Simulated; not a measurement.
# How volume shifts the phonons of ScS

ScS in the cubic space group Fm3̄m, a = 5.147 Å. Phonons computed with PBEsol in the unnamed code at this volume V and at 0.97 and 1.03 V.

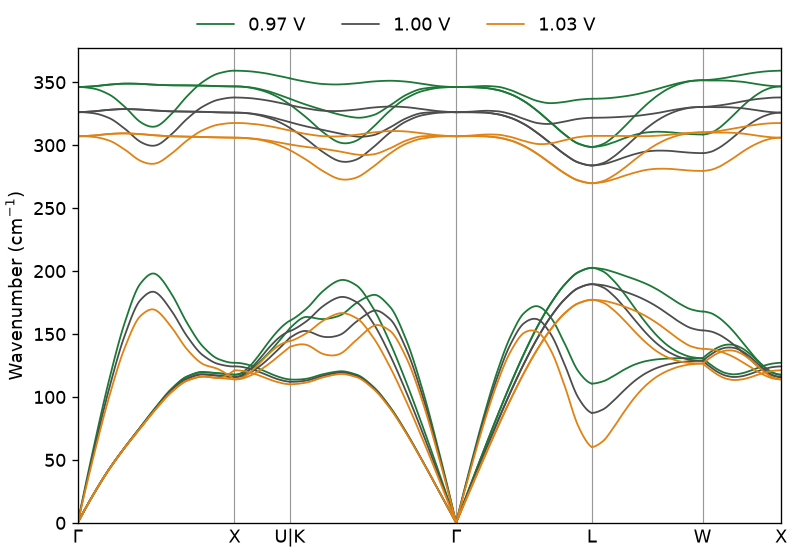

From 97 to 103 % of the volume the highest frequency goes from 359 cm⁻¹ to 318 cm⁻¹. Every branch softens as the crystal expands.

Wall times in the study that this comes from, which may hold more runs than are used here (unnamed code, PBEsol, ScS, 2 atoms, cutoff 420 eV), all on 4 threads of Intel Xeon Platinum 8259CL at 2.50GHz (Skylake/Cascade Lake), shared host:

| run | k-mesh | q-mesh | runs | wall time |
| --- | --- | --- | --- | --- |
| SCF | 6×6×6 | – | 1 | 0.52 s |
| cell relaxation | 14×14×14 | – | 1 | 4.8 s |
| cell relaxation | 16×16×16 | – | 1 | 4.3 s |
| DFPT phonons | 16×16×16 | – | 1 | 14 s |
| DFPT phonons | 16×16×16 | 4×4×4 | 3 | 6.2 to 6.5 min each |
| SCF | 16×16×16 | – | 2 | 1.9 s each |
